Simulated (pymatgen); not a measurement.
# X-ray and neutron powder patterns of ScHO₂

ScHO₂ (space group R3̄m, No. 166), a = 3.233 Å and c = 13.593 Å (computed by DFT). The two patterns below are simulations from the same structure, for Cu Kα radiation (1.5418 Å) and neutrons of 2.41 Å (without magnetic scattering). The axis d doesn’t depend on the wavelength, so lines of the same planes stand at the same place.

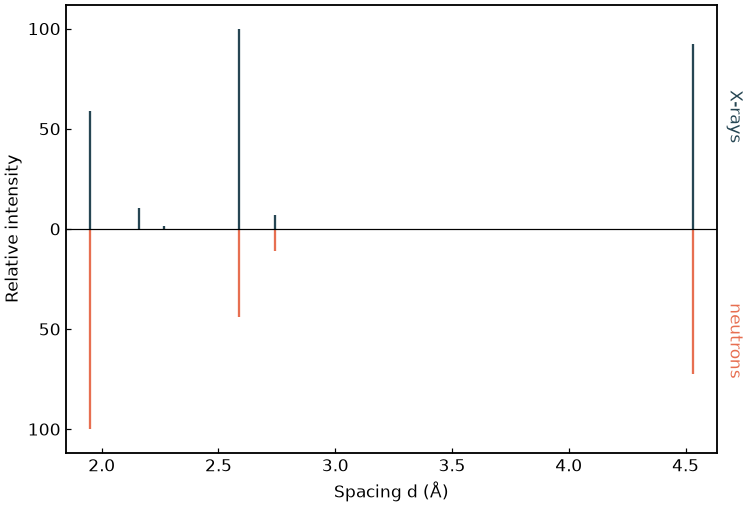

In the range that both cover, (012) (d = 2.589 Å) is the strongest line with X-rays and (015) (d = 1.950 Å) with neutrons. (015) goes from 59 % with X-rays to 100 % with neutrons. (012) goes from 100 % with X-rays to 44 % with neutrons. X-rays scatter from electrons, so Sc with 21 of them outweighs H with 1, and the atoms' scattering falls off towards small d. Neutrons scatter from nuclei, without such a fall-off, and with scattering lengths that have nothing to do with the number of electrons: 12.3 fm for Sc, 5.8 fm for O and −3.7 fm for H. The negative sign of H means a phase opposite to that of the other nuclei. The X-ray pattern was computed with the atoms at rest, the neutron pattern with B factors of 1.1 to 2.0 Å². Both patterns are scaled to their strongest line in the range shown; lines under about 0.5 % are missing. Whether ScHO₂ takes this structure at room conditions isn't tested here.

What the underlying runs cost (pymatgen, ScHO2), all on 1 thread of Arm Neoverse V2, shared host:

| run | wall time |
| --- | --- |
| X-ray powder pattern | 1.2 s |
| neutron powder pattern | 1.2 s |
